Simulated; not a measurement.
# ClH3InOSi radical: one molecule under many settings

How do the results and run time of ClH3InOSi radical respond when the settings are drawn wide?

Method: the settings change from run to run; program: unnamed code, Gaussian basis.

### Step 1. The geometry

The structure was relaxed beforehand with PBE0-D4 in a triple-zeta def2 set. In takes a core potential in def2 sets; no spin-orbit term is included.

SMILES `[SiH3][O][In][Cl]`, 7 atoms, charge 0, spin multiplicity 2.

Atoms are counted from 1 here; the program's logs count them from 0.

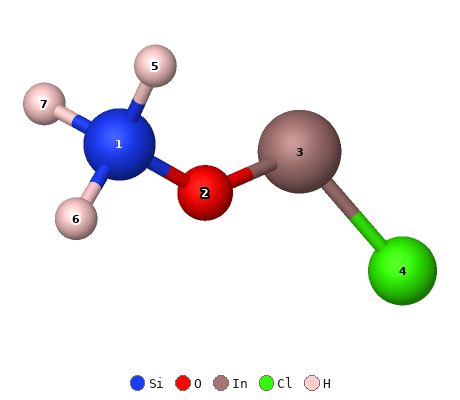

The structure; silicon blue, oxygen red, indium brown, chlorine green, hydrogen pink; atoms are numbered from 1 in the order of the file.

As a file:

```
Si    0.0166    1.1446    0.4608
O     0.2037   -0.4416    0.1145
In   -0.4376   -1.7233   -1.2706
Cl    0.3307   -3.9332   -1.0412
H     0.4962    2.0095   -0.6553
H     0.8037    1.4578    1.6819
H    -1.4134    1.4861    0.7099
```

### Step 2. LC-wPBE/def2-mTZVPP

This run has coordinates scaled by 1.25, a point charge of 2.00 e beside it.

Input file in.yaml:

```yaml
crystal:
  periodic: [false, false, false]
  atoms:
    - {symbol: Si, position_ang: [0.020801, 1.430733, 0.576004]}
    - {symbol: O, position_ang: [0.254674, -0.552015, 0.143122]}
    - {symbol: In, position_ang: [-0.546993, -2.154079, -1.588215]}
    - {symbol: Cl, position_ang: [0.413389, -4.916442, -1.301554]}
    - {symbol: H, position_ang: [0.620253, 2.511863, -0.819157]}
    - {symbol: H, position_ang: [1.004676, 1.822303, 2.102434]}
    - {symbol: H, position_ang: [-1.766789, 1.857649, 0.887378]}
basis:
  gaussian: {orbitals: def2-mTZVPP, point_charges: [{charge: 2.00, position_ang: [4.710, -0.504, 0.230]}]}
magnetization: {spin_polarized: true, initial_magnetization: 1}
hamiltonian: {xc: {name: LC-wPBE}}
```

Started as:

```
> dft run in.yaml --threads 4 --pin off --events-out ev --progress --plain --max-ram 10444MiB
```

Standard output:

```text
Functional definition: LC-wPBE
  name "LC-wPBE"
  cite "Vydrov & Scuseria, J. Chem. Phys. 125, 234109 (2006) doi:10.1063/1.2409292"
  cite "Heyd & Scuseria, J. Chem. Phys. 120, 7274 (2004) doi:10.1063/1.1668634"
  cite "Ernzerhof & Perdew, J. Chem. Phys. 109, 3313 (1998) doi:10.1063/1.476928"
  cite "Perdew, Burke & Ernzerhof, Phys. Rev. Lett. 77, 3865 (1996) doi:10.1103/PhysRevLett.77.3865"
  parent pbe
  parameter omega = 0.4/bohr
  exchange = pbe_x_sr(omega) + exact_x_lr(omega)
  correlation = pbe_c
1195 factors; their error is unknown
474 factors; integrals over basis functions are off by at most 1.7e-5 eV
mean field evaluation 1: about -27651.4946 eV, gradient 4.9e1 eV
mean field evaluation 2: about -27586.8756 eV, gradient 1.2e2 eV
mean field evaluation 4: about -27661.4937 eV, gradient 6.1e0 eV
mean field evaluation 8: about -27661.7042 eV, gradient 1.3e-1 eV
mean field evaluation 16: about -27661.6920 eV, gradient 7.0e-3 eV
mean field evaluation 32: about -27661.4590 eV, gradient 1.6e0 eV
mean field -27661.69198306 eV, -1016.5484306092 hartree, gradient 4.3e-5 eV, S^2 0.798270; 6 other end points of the search recorded, 0 dependent functions left out
reference -27661.69198307 eV, -1016.5484306095 hartree; 32, 31 occupied and 97, 98 virtual orbitals, 1195 factors
Total energy: -27661.69198307 eV, -1016.5484306095 hartree
```

It took 3.1 s on 4 threads of Intel Xeon 6985P-C at 2.30GHz, shared host.

⟨S²⟩ 0.798.

### Step 3. BLYP/ANO-RCC-VTZP

This run has restricted open-shell orbitals, a grid of angular degree 47, the search for lower states set to off.

Input file in.yaml:

```yaml
crystal:
  periodic: [false, false, false]
  atoms:
    - {symbol: Si, position_ang: [0.016641, 1.144586, 0.460803]}
    - {symbol: O, position_ang: [0.203740, -0.441612, 0.114498]}
    - {symbol: In, position_ang: [-0.437594, -1.723263, -1.270572]}
    - {symbol: Cl, position_ang: [0.330711, -3.933153, -1.041243]}
    - {symbol: H, position_ang: [0.496203, 2.009490, -0.655325]}
    - {symbol: H, position_ang: [0.803741, 1.457842, 1.681947]}
    - {symbol: H, position_ang: [-1.413431, 1.486119, 0.709903]}
basis:
  gaussian: {orbitals: ANO-RCC-VTZP, final_grid: {core_spheres: 20, valence_spheres: 16, degree: 47}}
magnetization: {spin_polarized: false, initial_magnetization: 1}
hamiltonian: {xc: {name: BLYP}}
scf: {lower_state_search: off}
output: {forces: true}
```

The command is unchanged.

Standard output:

```text
Functional definition: BLYP
  name "BLYP"
  cite "Becke, Phys. Rev. A 38, 3098 (1988) doi:10.1103/PhysRevA.38.3098"
  cite "Lee, Yang & Parr, Phys. Rev. B 37, 785 (1988) doi:10.1103/PhysRevB.37.785"
  parameter beta = 0.0042
  parameter a = 0.04918
  parameter b = 0.132
  parameter c = 0.2533
  parameter d = 0.349
  exchange = b88_x(beta = beta)
  correlation = lyp_c(a = a, b = b, c = c, d = d)
these checks for a lower state are left out or cut short: stability, starts, cluster_reference, orbital_swaps, neighbouring_geometries, increment
1673 factors; their error is unknown
mean field evaluation 1: about -182579.0106 eV, gradient 7.7e1 eV
mean field evaluation 2: about -182405.1807 eV, gradient 2.2e2 eV
mean field evaluation 4: about -182586.9268 eV, gradient 3.5e1 eV
mean field evaluation 8: about -182590.3690 eV, gradient 3.7e-1 eV
mean field evaluation 16: about -182590.3246 eV, gradient 1.6e-3 eV
mean field -182590.32459265 eV, -6710.0706646128 hartree, gradient 7.3e-6 eV, S^2 0.750000; 0 other end points of the search recorded, 0 dependent functions left out
the calculation of the forces begins
reference -182590.32501500 eV, -6710.0706801340 hartree; 46, 45 occupied and 162, 163 virtual orbitals, 1673 factors
Total energy: -182590.32501500 eV, -6710.0706801340 hartree
Relativity: scalar
Atom 0 at     0.016641     1.144586     0.460803 Å, force    -0.128211     0.904992     0.167809 eV/Å
Atom 1 at     0.203740    -0.441612     0.114498 Å, force     0.368479    -0.312028     0.394473 eV/Å
Atom 2 at    -0.437594    -1.723263    -1.270572 Å, force    -0.506422     0.083441    -0.675531 eV/Å
Atom 3 at     0.330711    -3.933153    -1.041243 Å, force     0.241597    -0.714605     0.064535 eV/Å
Atom 4 at     0.496203     2.009490    -0.655325 Å, force     0.025254     0.035519    -0.027911 eV/Å
Atom 5 at     0.803741     1.457842     1.681947 Å, force     0.043331    -0.013986     0.055075 eV/Å
Atom 6 at    -1.413431     1.486119     0.709903 Å, force    -0.044028     0.016666     0.021550 eV/Å
Dipole moment:    -0.289960     0.260281    -0.305596 e Å
Checks for a lower state left out: stability, starts, cluster_reference, orbital_swaps, neighbouring_geometries, increment
```

Run time: 4.6 s. Hardware: 4 threads of Intel Xeon 6985P-C at 2.30GHz, shared host; peak memory 0.51 GiB.

Largest force 0.929 eV/Å, dipole 2.38 D.

### Step 4. PBE0/def2-mTZVP

This run has charge -1, multiplicity 1, D3(BJ) with three-body dispersion.

in.yaml, as its differences from that of step 3:

```diff
@@ -11,6 +11,5 @@
 basis:
-  gaussian: {orbitals: ANO-RCC-VTZP, final_grid: {core_spheres: 20, valence_spheres: 16, degree: 47}}
-magnetization: {spin_polarized: false, initial_magnetization: 1}
-hamiltonian: {xc: {name: BLYP}}
-scf: {lower_state_search: off}
+  gaussian: {orbitals: def2-mTZVP}
+total_charge: -1
+hamiltonian: {xc: {name: PBE0}, dispersion: d3bjatm}
 output: {forces: true}
```

Launched as before.

Standard output:

```text
Functional definition: PBE0
  name "PBE0"
  cite "Adamo & Barone, J. Chem. Phys. 110, 6158 (1999) doi:10.1063/1.478522"
  cite "Perdew, Burke & Ernzerhof, Phys. Rev. Lett. 77, 3865 (1996) doi:10.1103/PhysRevLett.77.3865"
  parent pbe
  parameter a = 0.25
  parameter kappa = 0.804
  parameter beta = 0.06672455060314922
  exchange = (1 - a)*pbe_x(kappa = kappa, mu = beta*pi^2/3) + a*exact_x
  correlation = pbe_c(beta = beta)
1122 factors; integrals over basis functions are off by at most 8.6e-4 eV
mean field evaluation 1: about -27664.4460 eV, gradient 3.1e1 eV
mean field evaluation 2: about -27659.1123 eV, gradient 6.3e1 eV
mean field evaluation 4: about -27666.0647 eV, gradient 2.0e0 eV
mean field evaluation 8: about -27666.1305 eV, gradient 9.4e-2 eV
mean field evaluation 16: about -27666.1305 eV, gradient 4.7e-5 eV
mean field -27666.13052519 eV, -1016.7115440238 hartree, gradient 4.7e-5 eV, S^2 0.000000; 0 other end points of the search recorded, 0 dependent functions left out
the calculation of the forces begins
reference -27666.13056527 eV, -1016.7115454968 hartree; 32, 32 occupied and 81, 81 virtual orbitals, 1122 factors
Total energy: -27666.27280130 eV, -1016.7167725744 hartree
Atom 0 at     0.016641     1.144586     0.460803 Å, force     0.204639    -1.898662    -0.440800 eV/Å
Atom 1 at     0.203740    -0.441612     0.114498 Å, force     0.849350     2.010407     1.954683 eV/Å
Atom 2 at    -0.437594    -1.723263    -1.270572 Å, force    -1.973092     0.859963    -2.427411 eV/Å
Atom 3 at     0.330711    -3.933153    -1.041243 Å, force     0.968248    -2.002653     0.587655 eV/Å
Atom 4 at     0.496203     2.009490    -0.655325 Å, force     0.034551     0.345948    -0.002508 eV/Å
Atom 5 at     0.803741     1.457842     1.681947 Å, force     0.047033     0.384228     0.212836 eV/Å
Atom 6 at    -1.413431     1.486119     0.709903 Å, force    -0.130728     0.300769     0.115545 eV/Å
Dipole moment:    -0.088145     0.376118     0.020587 e Å
```

Run time: 1.1 s. Hardware: 4 threads of Intel Xeon 6985P-C at 2.30GHz, shared host.

Largest force 3.244 eV/Å.

### Step 5. HSE06/def2-SVP

in.yaml, as its differences from that of step 4:

```diff
@@ -11,5 +11,4 @@
 basis:
-  gaussian: {orbitals: def2-mTZVP}
-total_charge: -1
-hamiltonian: {xc: {name: PBE0}, dispersion: d3bjatm}
-output: {forces: true}
+  gaussian: {orbitals: def2-SVP}
+magnetization: {spin_polarized: true, initial_magnetization: 1}
+hamiltonian: {xc: {name: HSE06}}
```

Same command.

Standard output:

```text
Functional definition: HSE06
  name "HSE06"
  cite "Heyd, Scuseria & Ernzerhof, J. Chem. Phys. 118, 8207 (2003) doi:10.1063/1.1564060"
  cite "Krukau, Vydrov, Izmaylov & Scuseria, J. Chem. Phys. 125, 224106 (2006) doi:10.1063/1.2404663"
  cite "Heyd & Scuseria, J. Chem. Phys. 120, 7274 (2004) doi:10.1063/1.1668634"
  cite "Ernzerhof & Perdew, J. Chem. Phys. 109, 3313 (1998) doi:10.1063/1.476928"
  cite "Perdew, Burke & Ernzerhof, Phys. Rev. Lett. 77, 3865 (1996) doi:10.1103/PhysRevLett.77.3865"
  parent pbe
  parameter a = 0.25
  parameter omega = 0.11/bohr
  # The whole range is PBE's own exchange, as in plane waves. The composition of these papers is wPBEh.
  exchange = pbe_x - a*pbe_x_sr(omega) + a*exact_x_sr(omega)
  correlation = pbe_c
942 factors; integrals over basis functions are off by at most 1.1e-3 eV
88 factors; integrals over basis functions are off by at most 5.7e-7 eV
mean field evaluation 1: about -27647.3980 eV, gradient 3.9e1 eV
mean field evaluation 2: about -27566.7897 eV, gradient 1.2e2 eV
mean field evaluation 4: about -27653.0576 eV, gradient 9.9e0 eV
mean field evaluation 8: about -27653.6806 eV, gradient 1.4e-1 eV
mean field evaluation 16: about -27653.6807 eV, gradient 1.0e-4 eV
mean field -27653.68070811 eV, -1016.2540216850 hartree, gradient 2.8e-5 eV, S^2 0.753965; 0 other end points of the search recorded, 0 dependent functions left out
reference -27653.68075278 eV, -1016.2540233268 hartree; 32, 31 occupied and 59, 60 virtual orbitals, 942 factors
Total energy: -27653.68075278 eV, -1016.2540233268 hartree
```

Run time: 1.1 s. Hardware: 4 threads of Intel Xeon 6985P-C at 2.30GHz, shared host.

⟨S²⟩ 0.754.

### Step 6. CAM-B3LYP/def2-TZVPD

This run has atoms shaken by 0.03 Å, D3(BJ) dispersion.

Input file in.yaml:

```yaml
crystal:
  periodic: [false, false, false]
  atoms:
    - {symbol: Si, position_ang: [0.069802, 1.174790, 0.436753]}
    - {symbol: O, position_ang: [0.141965, -0.472003, 0.147662]}
    - {symbol: In, position_ang: [-0.440292, -1.709944, -1.257451]}
    - {symbol: Cl, position_ang: [0.283072, -3.886867, -1.088235]}
    - {symbol: H, position_ang: [0.474175, 2.056418, -0.652157]}
    - {symbol: H, position_ang: [0.832067, 1.476849, 1.680697]}
    - {symbol: H, position_ang: [-1.400511, 1.463296, 0.693877]}
basis:
  gaussian: {orbitals: def2-TZVPD}
magnetization: {spin_polarized: true, initial_magnetization: 1}
hamiltonian: {xc: {name: CAM-B3LYP}, dispersion: d3bj}
output: {forces: true}
```

The command is unchanged.

Standard output:

```text
Functional definition: CAM-B3LYP
  name "CAM-B3LYP"
  cite "Yanai, Tew & Handy, Chem. Phys. Lett. 393, 51 (2004) doi:10.1016/j.cplett.2004.06.011"
  cite "Iikura, Tsuneda, Yanai & Hirao, J. Chem. Phys. 115, 3540 (2001) doi:10.1063/1.1383587"
  cite "Becke, Phys. Rev. A 38, 3098 (1988) doi:10.1103/PhysRevA.38.3098"
  cite "Lee, Yang & Parr, Phys. Rev. B 37, 785 (1988) doi:10.1103/PhysRevB.37.785"
  cite "Vosko, Wilk & Nusair, Can. J. Phys. 58, 1200 (1980) doi:10.1139/p80-159"
  parameter alpha = 0.19
  parameter beta = 0.46
  parameter omega = 0.33/bohr
  parameter ac = 0.81
  # Exact exchange under (alpha + beta erf(omega r))/r, Becke's under what is left of 1/r.
  exchange = (1 - alpha - beta)*b88_x + beta*b88_x_sr(omega) + alpha*exact_x + beta*exact_x_lr(omega)
  correlation = (1 - ac)*vwn5_c + ac*lyp_c
1423 factors; their error is unknown
471 factors; integrals over basis functions are off by at most 3.9e-5 eV
mean field evaluation 1: about -27665.8439 eV, gradient 4.5e1 eV
mean field evaluation 2: about -27632.2177 eV, gradient 1.0e2 eV
mean field evaluation 4: about -27673.0789 eV, gradient 5.2e0 eV
mean field evaluation 8: about -27673.1864 eV, gradient 1.1e-1 eV
mean field evaluation 16: about -27673.2434 eV, gradient 3.2e-4 eV
mean field -27673.24340341 eV, -1016.9729374771 hartree, gradient 5.3e-5 eV, S^2 0.754736; 0 other end points of the search recorded, 0 dependent functions left out
the calculation of the forces begins
reference -27673.24355165 eV, -1016.9729429248 hartree; 32, 31 occupied and 180, 181 virtual orbitals, 1423 factors
Total energy: -27673.39612226 eV, -1016.9785497913 hartree
Atom 0 at     0.069802     1.174790     0.436753 Å, force    -1.261939    -1.306306     0.809113 eV/Å
Atom 1 at     0.141965    -0.472003     0.147662 Å, force     0.489635     1.550515     0.325344 eV/Å
Atom 2 at    -0.440292    -1.709944    -1.257451 Å, force    -0.390945     0.326599    -0.450089 eV/Å
Atom 3 at     0.283072    -3.886867    -1.088235 Å, force     0.226566    -0.672015     0.070221 eV/Å
Atom 4 at     0.474175     2.056418    -0.652157 Å, force     0.326239     0.040970    -0.390777 eV/Å
Atom 5 at     0.832067     1.476849     1.680697 Å, force     0.005852    -0.040986    -0.296593 eV/Å
Atom 6 at    -1.400511     1.463296     0.693877 Å, force     0.604594     0.101224    -0.067219 eV/Å
Dipole moment:    -0.222189     0.305828    -0.351557 e Å
```

Wall time 4.7 s (4 threads of Intel Xeon 6985P-C at 2.30GHz, shared host); peak memory 1 GiB.

Largest force 1.988 eV/Å, dipole 2.48 D, ⟨S²⟩ 0.755.

(Part 1 of 2 ends here.)
